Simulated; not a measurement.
**AlBHS+ (triplet): one geometry, many settings**

Aim: run AlBHS+ (triplet) at one geometry under a spread of methods and options, and see what each costs and gives.

The runs use an electronic-structure code, Gaussian basis; the settings change from run to run.

17 further runs of the same task are left out: 5 that didn't finish, 12 set aside as unsound or not needed. Runs told in other sessions of the task aren't counted.

## 1. The geometry

The geometry is a PBE0/def2-TZVP stationary point (not a proven minimum) of the parent state, kept for this charge and spin.

4 atoms, charge 1, spin multiplicity 3.

Atoms are counted from 1 here; the program's logs count them from 0.

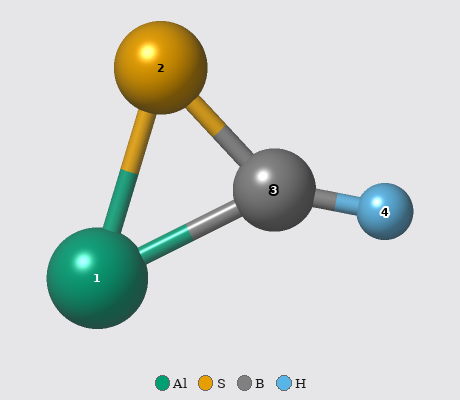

The structure; aluminium teal, sulfur amber, boron grey, hydrogen blue; atoms are numbered from 1 in the order of the file.

## 2. MRCISD+Q(4,5)/6-31G

in.yaml

```yaml
crystal:
  periodic: [false, false, false]
  atoms:
    - {symbol: Al, position_ang: [0.000000, 0.182013, 1.306388]}
    - {symbol: S, position_ang: [0.000000, 0.338637, -1.010374]}
    - {symbol: B, position_ang: [0.000000, -1.234666, -0.224295]}
    - {symbol: H, position_ang: [0.000000, -2.402343, -0.422520]}
basis:
  gaussian: {orbitals: 6-31G}
total_charge: 1
magnetization: {spin_polarized: false, initial_magnetization: 2}
correlation: {method: fic_mrcisd_q, electrons: outside_noble_gas, active_space: {window: {electrons: 4, orbitals: 5}, states: [{multiplicity: 3, weights: [1, 1, 1, 1]}]}}
```

On the command line:

```bash
$ dft run in.yaml --threads 1 --pin off --events-out ev --progress --plain --max-ram 2393MiB
```

Log:

```text
Functional definition: HF
  name "HF"
  cite "Fock, Z. Phys. 61, 126 (1930) doi:10.1007/BF01340294"
  parent pbe
  exchange = exact_x
  correlation = 0
783 factors; integrals over basis functions are off by at most 1.3e-7 eV
mean field evaluation 1: about -18075.1024 eV, gradient 1.8e1 eV
mean field evaluation 2: about -18075.1091 eV, gradient 1.8e1 eV
mean field evaluation 4: about -18077.1328 eV, gradient 2.2e0 eV
mean field evaluation 8: about -18077.2056 eV, gradient 7.3e-3 eV
mean field evaluation 16: about -18077.1465 eV, gradient 2.1e0 eV
mean field -18077.20565024 eV, -664.3250544763 hartree, gradient 1.9e-6 eV, S^2 2.000000; 3 other end points of the search recorded, 0 dependent functions left out
reference -18077.20565024 eV, -664.3250544763 hartree; 18, 16 occupied and 19, 21 virtual orbitals, 783 factors
state -18077.29673898 eV, -664.3284019257 hartree
state -18075.34378108 eV, -664.2566320466 hartree
state -18074.65074135 eV, -664.2311633065 hartree
state -18073.88505980 eV, -664.2030250283 hartree
contracted CI cycle   1: correlation 0.00000000 eV, 0.0000000000 hartree, residual 1.29e1 eV
contracted CI cycle   2: correlation -3.39474367 eV, -0.1247545290 hartree, residual 2.79e0 eV
contracted CI cycle   3: correlation -3.60735378 eV, -0.1325678063 hartree, residual 7.64e-1 eV
contracted CI cycle   4: correlation -3.62499720 eV, -0.1332161899 hartree, residual 2.78e-1 eV
contracted CI cycle   5: correlation -3.62724297 eV, -0.1332987205 hartree, residual 1.08e-1 eV
contracted CI cycle   6: correlation -3.62760122 eV, -0.1333118861 hartree, residual 3.73e-2 eV
contracted CI cycle   7: correlation -3.62764586 eV, -0.1333135263 hartree, residual 1.32e-2 eV
contracted CI cycle   8: correlation -3.62765175 eV, -0.1333137429 hartree, residual 4.86e-3 eV
contracted CI cycle   9: correlation -3.62765251 eV, -0.1333137709 hartree, residual 1.64e-3 eV
contracted CI cycle  10: correlation -3.62765259 eV, -0.1333137738 hartree, residual 5.02e-4 eV
state -18077.29673898 eV, -664.3284019257 hartree; corrected -18081.31959742 eV, -664.4762392467 hartree
contracted CI cycle   1: correlation 0.00000000 eV, 0.0000000000 hartree, residual 1.21e1 eV
contracted CI cycle   2: correlation -3.04257452 eV, -0.1118125511 hartree, residual 2.48e0 eV
contracted CI cycle   3: correlation -3.21596882 eV, -0.1181846742 hartree, residual 7.53e-1 eV
contracted CI cycle   4: correlation -3.23215159 eV, -0.1187793801 hartree, residual 2.37e-1 eV
contracted CI cycle   5: correlation -3.23383150 eV, -0.1188411158 hartree, residual 8.46e-2 eV
contracted CI cycle   6: correlation -3.23403568 eV, -0.1188486192 hartree, residual 2.89e-2 eV
contracted CI cycle   7: correlation -3.23405859 eV, -0.1188494611 hartree, residual 9.32e-3 eV
contracted CI cycle   8: correlation -3.23406121 eV, -0.1188495572 hartree, residual 3.55e-3 eV
contracted CI cycle   9: correlation -3.23406161 eV, -0.1188495720 hartree, residual 1.41e-3 eV
state -18075.34378108 eV, -664.2566320466 hartree; corrected -18078.87830941 eV, -664.3865235669 hartree
contracted CI cycle   1: correlation 0.00000000 eV, 0.0000000000 hartree, residual 1.29e1 eV
contracted CI cycle   2: correlation -3.55990849 eV, -0.1308242240 hartree, residual 2.93e0 eV
contracted CI cycle   3: correlation -3.80058530 eV, -0.1396689335 hartree, residual 8.60e-1 eV
contracted CI cycle   4: correlation -3.82348666 eV, -0.1405105432 hartree, residual 3.08e-1 eV
contracted CI cycle   5: correlation -3.82644802 eV, -0.1406193711 hartree, residual 1.13e-1 eV
contracted CI cycle   6: correlation -3.82686422 eV, -0.1406346662 hartree, residual 4.01e-2 eV
contracted CI cycle   7: correlation -3.82692181 eV, -0.1406367826 hartree, residual 1.59e-2 eV
contracted CI cycle   8: correlation -3.82693019 eV, -0.1406370903 hartree, residual 5.78e-3 eV
contracted CI cycle   9: correlation -3.82693120 eV, -0.1406371277 hartree, residual 1.85e-3 eV
contracted CI cycle  10: correlation -3.82693131 eV, -0.1406371317 hartree, residual 6.15e-4 eV
state -18074.65074135 eV, -664.2311633065 hartree; corrected -18078.94773209 eV, -664.3890748035 hartree
contracted CI cycle   1: correlation 0.00000000 eV, 0.0000000000 hartree, residual 1.21e1 eV
contracted CI cycle   2: correlation -3.05299825 eV, -0.1121956164 hartree, residual 2.70e0 eV
contracted CI cycle   3: correlation -3.25217811 eV, -0.1195153413 hartree, residual 7.96e-1 eV
contracted CI cycle   4: correlation -3.27246559 eV, -0.1202608924 hartree, residual 2.71e-1 eV
contracted CI cycle   5: correlation -3.27489318 eV, -0.1203501047 hartree, residual 1.08e-1 eV
contracted CI cycle   6: correlation -3.27532215 eV, -0.1203658688 hartree, residual 4.48e-2 eV
contracted CI cycle   7: correlation -3.27541819 eV, -0.1203693985 hartree, residual 2.39e-2 eV
contracted CI cycle   8: correlation -3.27544527 eV, -0.1203703937 hartree, residual 1.36e-2 eV
contracted CI cycle   9: correlation -3.27545224 eV, -0.1203706498 hartree, residual 6.16e-3 eV
contracted CI cycle  10: correlation -3.27545372 eV, -0.1203707039 hartree, residual 2.63e-3 eV
contracted CI cycle  11: correlation -3.27545402 eV, -0.1203707149 hartree, residual 1.29e-3 eV
state -18073.88505980 eV, -664.2030250283 hartree; corrected -18077.48112909 eV, -664.3351781372 hartree
Total energy: -18079.15669200 eV, -664.3967539386 hartree
```

It took 3.1 s on 1 thread of Intel Xeon at 2.60GHz, shared host.

From the report: 52 determinants; active occupations (of the averaged states) 1.47, 1.41, 0.58, 0.48, 0.06.

## 3. BCCD on UHF/cc-pVDZ

in.yaml

```yaml
crystal:
  periodic: [false, false, false]
  atoms:
    - {symbol: Al, position_ang: [0.000000, 0.182013, 1.306388]}
    - {symbol: S, position_ang: [0.000000, 0.338637, -1.010374]}
    - {symbol: B, position_ang: [0.000000, -1.234666, -0.224295]}
    - {symbol: H, position_ang: [0.000000, -2.402343, -0.422520]}
basis:
  gaussian: {orbitals: cc-pVDZ}
total_charge: 1
magnetization: {spin_polarized: true, initial_magnetization: 2}
correlation: {method: bccd, electrons: valence}
output: {forces: true}
```

The command is unchanged.

Log (excerpt; [...] marks lines left out):

```text
Functional definition: HF
  name "HF"
  cite "Fock, Z. Phys. 61, 126 (1930) doi:10.1007/BF01340294"
  parent pbe
[...]
549 factors; integrals over basis functions are off by at most 1.1e-3 eV
[...]
mean field -18080.25010446 eV, -664.4369361051 hartree, gradient 4.6e-6 eV, S^2 2.021399; 4 other end points of the search recorded, 0 dependent functions left out
determinant -18080.25010446 eV, -664.4369361051 hartree, with singles and doubles -18087.17762222 eV, -664.6915176874 hartree
determinant -18078.33020287 eV, -664.3663810233 hartree, with singles and doubles -18084.93270517 eV, -664.6090185075 hartree
determinant -18077.62266592 eV, -664.3403795198 hartree, with singles and doubles -18084.71671415 eV, -664.6010809838 hartree
11 core orbitals not correlated: weight in the atoms' cores, before any rotation towards them, 1.000 or more for the frozen orbitals, at most 0.000 for the correlated occupied ones
reference -18080.25010446 eV, -664.4369361051 hartree; 7, 5 occupied and 37, 39 virtual orbitals, 549 factors
second order -6.16754068 eV of doubles, -0.00000000 eV of singles
cycle   1  -6.90341068 eV  change    2.4e-2 eV  update   1.7e-2
[...]
cycle  13  -6.90454152 eV  change   -2.8e-7 eV  update   5.5e-7
[...]
Total energy: -18087.15464597 eV, -664.6906733257 hartree
Atom 0 at     0.000000     0.182013     1.306388 Å, force    -0.000000     1.127345     0.891697 eV/Å
Atom 1 at     0.000000     0.338637    -1.010374 Å, force    -0.000000    -0.577432     0.584825 eV/Å
Atom 2 at     0.000000    -1.234666    -0.224295 Å, force    -0.000000    -0.299794    -1.437352 eV/Å
Atom 3 at     0.000000    -2.402343    -0.422520 Å, force     0.000000    -0.250119    -0.039170 eV/Å
Dipole moment:     0.000000    -0.096469     0.750123 e Å
```

It took 9 s on 1 thread of Intel Xeon at 2.60GHz, shared host; peak memory 0.25 GiB.

From the report: ⟨S²⟩ of the determinant 2.021 (pure triplet: 2.00); correlation -6.9045 eV; largest double amplitude 0.05.

## 4. CCSD on UHF/def2-mTZVP

Edit in.yaml of step 3 so:

```diff
@@ -8,6 +8,5 @@
 basis:
-  gaussian: {orbitals: cc-pVDZ}
+  gaussian: {orbitals: def2-mTZVP}
 total_charge: 1
 magnetization: {spin_polarized: true, initial_magnetization: 2}
-correlation: {method: bccd, electrons: valence}
-output: {forces: true}
+correlation: {method: ccsd, electrons: outside_noble_gas}
```

The command is unchanged.

Log (excerpt; [...] marks lines left out):

```text
Functional definition: HF
  name "HF"
  cite "Fock, Z. Phys. 61, 126 (1930) doi:10.1007/BF01340294"
  parent pbe
[...]
595 factors; integrals over basis functions are off by at most 1.0e-3 eV
[...]
mean field -18080.28790487 eV, -664.4383252446 hartree, gradient 2.9e-6 eV, S^2 2.021119; 4 other end points of the search recorded, 0 dependent functions left out
determinant -18080.28790487 eV, -664.4383252446 hartree, with singles and doubles -18087.07409628 eV, -664.6877131790 hartree
determinant -18078.50688754 eV, -664.3728740648 hartree, with singles and doubles -18084.93892278 eV, -664.6092470004 hartree
determinant -18077.67165139 eV, -664.3421797027 hartree, with singles and doubles -18084.58183223 eV, -664.5961241648 hartree
11 core orbitals not correlated: weight in the atoms' cores, before any rotation towards them, 1.000 or more for the frozen orbitals, at most 0.000 for the correlated occupied ones
reference -18080.28790487 eV, -664.4383252446 hartree; 7, 5 occupied and 48, 50 virtual orbitals, 595 factors
second order -6.07537764 eV of doubles, -0.00000000 eV of singles
cycle   1  -6.76846479 eV  change   -1.7e-1 eV  update   2.0e-2
[...]
cycle  10  -6.78691677 eV  change    4.3e-7 eV  update   6.9e-6
Total energy: -18087.07482164 eV, -664.6877398355 hartree
```

It took 6.5 s on 1 thread of Intel Xeon at 2.60GHz, shared host.

From the report: ⟨S²⟩ of the determinant 2.021 (pure triplet: 2.00); correlation -6.7869 eV; T1 0.026; largest double amplitude 0.05.

## 5. CCSD(T) on UHF/cc-pVDZ

Edit in.yaml of step 4 so:

```diff
@@ -8,5 +8,6 @@
 basis:
-  gaussian: {orbitals: def2-mTZVP}
+  gaussian: {orbitals: cc-pVDZ, fitting: {mean_field: def2-universal-jkfit}}
 total_charge: 1
 magnetization: {spin_polarized: true, initial_magnetization: 2}
-correlation: {method: ccsd, electrons: outside_noble_gas}
+correlation: {method: ccsd_t, electrons: outside_noble_gas}
+output: {forces: true}
```

Same command.

Log (excerpt; [...] marks lines left out):

```text
Functional definition: HF
  name "HF"
  cite "Fock, Z. Phys. 61, 126 (1930) doi:10.1007/BF01340294"
  parent pbe
[...]
349 factors; integrals over basis functions are off by at most 2.5e-1 eV
[...]
mean field -18080.24919108 eV, -664.4369025393 hartree, gradient 2.0e-6 eV, S^2 2.021400; 4 other end points of the search recorded, 0 dependent functions left out
determinant -18080.24919108 eV, -664.4369025393 hartree, with singles and doubles -18087.17668483 eV, -664.6914832387 hartree
determinant -18078.32952823 eV, -664.3663562304 hartree, with singles and doubles -18084.93182513 eV, -664.6089861664 hartree
determinant -18077.62161744 eV, -664.3403409888 hartree, with singles and doubles -18084.71563065 eV, -664.6010411658 hartree
11 core orbitals not correlated: weight in the atoms' cores, before any rotation towards them, 1.000 or more for the frozen orbitals, at most 0.000 for the correlated occupied ones
reference -18080.24919108 eV, -664.4369025393 hartree; 7, 5 occupied and 37, 39 virtual orbitals, 349 factors
second order -6.16577892 eV of doubles, -0.00000000 eV of singles
cycle   1  -6.92780641 eV  change   -3.1e-4 eV  update   1.2e-3
[...]
cycle  10  -6.92818584 eV  change   -3.1e-7 eV  update   4.9e-7
perturbative correction -0.32226574 eV, -0.0118430476 hartree
[...]
Total energy: -18087.49964267 eV, -664.7033517205 hartree
Atom 0 at     0.000000     0.182013     1.306388 Å, force     0.000000     1.099213     0.942038 eV/Å
Atom 1 at     0.000000     0.338637    -1.010374 Å, force    -0.000000    -0.394068     0.420138 eV/Å
Atom 2 at     0.000000    -1.234666    -0.224295 Å, force    -0.000000    -0.407555    -1.314445 eV/Å
Atom 3 at     0.000000    -2.402343    -0.422520 Å, force     0.000000    -0.297590    -0.047731 eV/Å
Dipole moment:     0.000000    -0.084844     0.722439 e Å
```

Run time: 8.5 s. Hardware: 1 thread of Intel Xeon at 2.60GHz, shared host.

From the report: ⟨S²⟩ of the determinant 2.021 (pure triplet: 2.00); correlation -7.2505 eV; T1 0.026; largest double amplitude 0.05.

## 6. CCSDT(Q) on ROHF/6-31G

in.yaml

```yaml
crystal:
  periodic: [false, false, false]
  atoms:
    - {symbol: Al, position_ang: [0.000000, 0.182013, 1.306388]}
    - {symbol: S, position_ang: [0.000000, 0.338637, -1.010374]}
    - {symbol: B, position_ang: [0.000000, -1.234666, -0.224295]}
    - {symbol: H, position_ang: [0.000000, -2.402343, -0.422520]}
basis:
  gaussian: {orbitals: 6-31G}
total_charge: 1
magnetization: {spin_polarized: false, initial_magnetization: 2}
correlation: {method: ccsdt_q, electrons: outside_noble_gas, diis_vectors: 12}
output: {forces: true}
```

Launched as before.

Log (excerpt; [...] marks lines left out):

```text
Functional definition: HF
  name "HF"
  cite "Fock, Z. Phys. 61, 126 (1930) doi:10.1007/BF01340294"
  parent pbe
[...]
783 factors; integrals over basis functions are off by at most 1.3e-7 eV
[...]
mean field -18077.20565024 eV, -664.3250544763 hartree, gradient 1.9e-6 eV, S^2 2.000000; 4 other end points of the search recorded, 0 dependent functions left out
determinant -18077.20565024 eV, -664.3250544763 hartree, with singles and doubles -18081.18996459 eV, -664.4714753281 hartree
determinant -18075.35109746 eV, -664.2569009186 hartree, with singles and doubles -18078.87219352 eV, -664.3862988123 hartree
determinant -18074.54382339 eV, -664.2272341438 hartree, with singles and doubles -18078.78692615 eV, -664.3831652939 hartree
11 core orbitals not correlated: weight in the atoms' cores, before any rotation towards them, 1.000 or more for the frozen orbitals, at most 0.000 for the correlated occupied ones
reference -18077.20565024 eV, -664.3250544763 hartree; 7, 5 occupied and 19, 21 virtual orbitals, 783 factors
second order -3.38790639 eV of doubles, -0.06575769 eV of singles
cycle   1  -3.67599817 eV  change   -2.2e-1 eV  update   1.1e-1
[...]
cycle  18  -4.18852448 eV  change   -7.6e-7 eV  update   6.1e-7
perturbative correction -0.00272964 eV, -0.0001003125 hartree
[...]
Total energy: -18081.39690437 eV, -664.4790802245 hartree
Atom 0 at     0.000000     0.182013     1.306388 Å, force     0.000000     1.205770     2.408322 eV/Å
Atom 1 at     0.000000     0.338637    -1.010374 Å, force    -0.000000     0.606043    -1.292174 eV/Å
Atom 2 at     0.000000    -1.234666    -0.224295 Å, force     0.000000    -1.769965    -1.117250 eV/Å
Atom 3 at     0.000000    -2.402343    -0.422520 Å, force     0.000000    -0.041849     0.001102 eV/Å
Dipole moment:    -0.000000    -0.105184     0.759806 e Å
```

It took 74 s on 1 thread of Intel Xeon at 2.60GHz, shared host; peak memory 0.88 GiB.

From the report: correlation -4.1913 eV; T1 0.031; largest double amplitude 0.07.

## 7. All runs side by side

Where basis and cores are those of an earlier UCCSDT(Q)/cc-pVDZ run (-18087.5611 eV), and the records show the same count of frozen orbitals and kind of state, the miss against it is given; a blank cell means that this couldn't be shown.

| level | correlated | functions | energy (eV) | from UCCSDT(Q) (meV) | time |
| --- | --- | --- | --- | --- | --- |
| MRCISD+Q(4,5)/6-31G (mean of several states) | outside noble gas | 37 | -18079.1567 |  | 3.1 s |
| BCCD on UHF/cc-pVDZ | valence | 55 | -18087.1546 | 406.5 | 9 s |
| CCSD on UHF/def2-mTZVP | outside noble gas | 66 | -18087.0748 |  | 6.5 s |
| CCSD(T) on UHF/cc-pVDZ | outside noble gas | 55 | -18087.4996 | 61.5 | 8.5 s |
| CCSDT(Q) on ROHF/6-31G | outside noble gas | 37 | -18081.3969 |  | 74 s |

## 8. Outcome

| quantity | value |
| --- | --- |
| runs | 5 |
| quickest | MRCISD+Q(4,5)/6-31G (mean of several states), 3.1 s |
| slowest | CCSDT(Q) on ROHF/6-31G, 74 s |

What this shows: Total energies in different bases, with other cores or another treatment of relativity can't be set against each other. CCSDT(Q) on ROHF/6-31G took 23 times as long as MRCISD+Q(4,5)/6-31G (mean of several states); the jobs differ in more than the method. Among the correlated runs with a miss given, it spans +62 to +407 meV.
